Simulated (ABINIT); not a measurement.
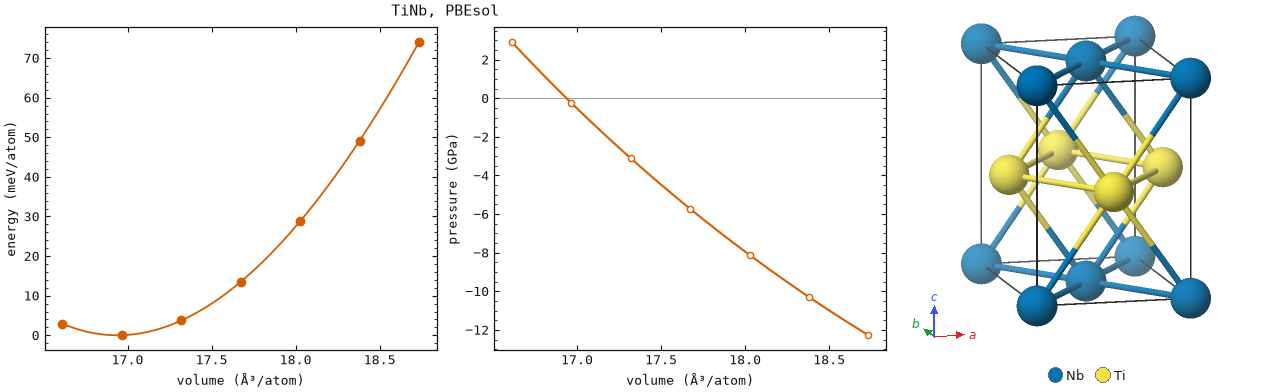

The picture above shows the energy and pressure against volume for TiNb, space group Cmmm (No. 65). The conventional cell is drawn beside the plot.

The given structure:
```
Nb Ti
1.0
     1.64100   -2.31805    0.00000
     1.64100    2.31805    0.00000
     0.00000    0.00000    4.64595
Nb Ti
1 1
Direct
  0.00000 0.00000 0.00000
  0.50000 0.50000 0.50000
```

Calculation (ABINIT 10.8.3): plane-wave DFT, no spin polarisation; energies at scaled volumes of the given cell, shape and fractions fixed, counted from the fit's minimum, third-order Birch-Murnaghan fit. Level: PBEsol.

| setting | value |
| --- | --- |
| k mesh | 10×10×6 |
| occupations | Fermi–Dirac |
| smearing width | 0.05 eV |
| potentials | PseudoDojo NC SR PBEsol v0.4.1 standard |
| wave cutoff | 1143 eV |

### What equilibrium volume and bulk modulus follow from the curve?

A third-order Birch–Murnaghan fit gives V0 = 16.94 Å³/atom, B0 = 145 GPa and B′ = 3.5.

### Read off the course of the pressure.

It falls from 2.91 GPa at volume 16.61 Å³/atom to −12.28 GPa at 18.73 Å³/atom, and changes sign near 16.94 Å³/atom.

Caveats: pressures at fixed basis lie under the slope of the energies; shape and atomic fractions are frozen while scaling, which makes layered, chain and framework solids too stiff.

The PBEsol equation of state behind this (2 atoms in its input) took 25 min of wall time on one thread of Arm Neoverse V1. Launch command: `abinit run.abi > log 2>&1`. The host was shared, so the time is rough.
